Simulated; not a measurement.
# Relaxation around Zn on the Si site in SiO₂

Zn on the Si site in SiO₂, a crystal with space group P3₁21: neutral, in a supercell of 72 atoms. The atoms were relaxed with r²SCAN.

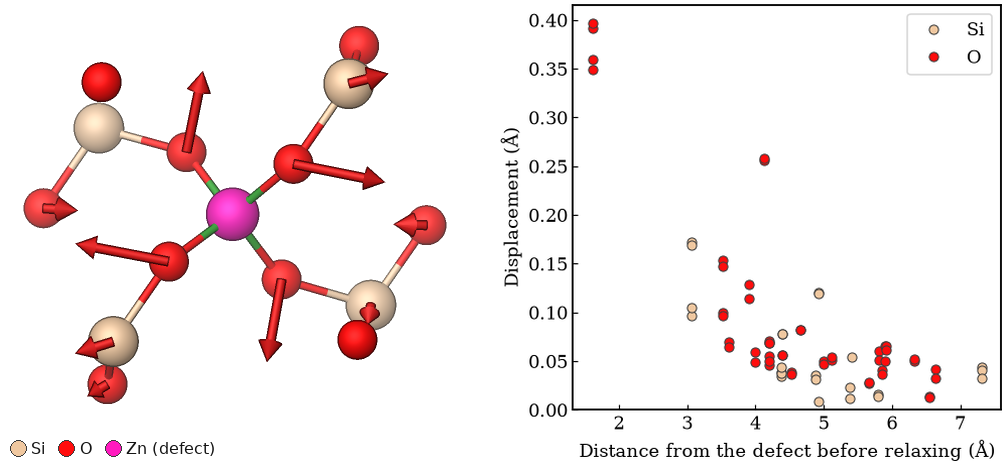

Left: the surroundings of the defect before relaxing, with arrows 4 times as long as the displacements. Right: how far each other atom moves.

The nearest neighbours of the Zn atom are four O. Their distance from it grows from 1.61 to 1.83 Å on average. Most of their motion is sideways. The largest displacement of another atom is 0.40 Å; beyond 4.9 Å, half the shortest distance between a defect and its periodic image, no atom moves by more than 0.12 Å.

The run (relaxation of atoms, r2SCAN, ZnSi23O48, 72 atoms, k-mesh 1×1×1, cutoff 500 eV) took 4.1 min on 4 threads of Intel Xeon Platinum 8259CL at 2.50GHz (Skylake/Cascade Lake), shared host.
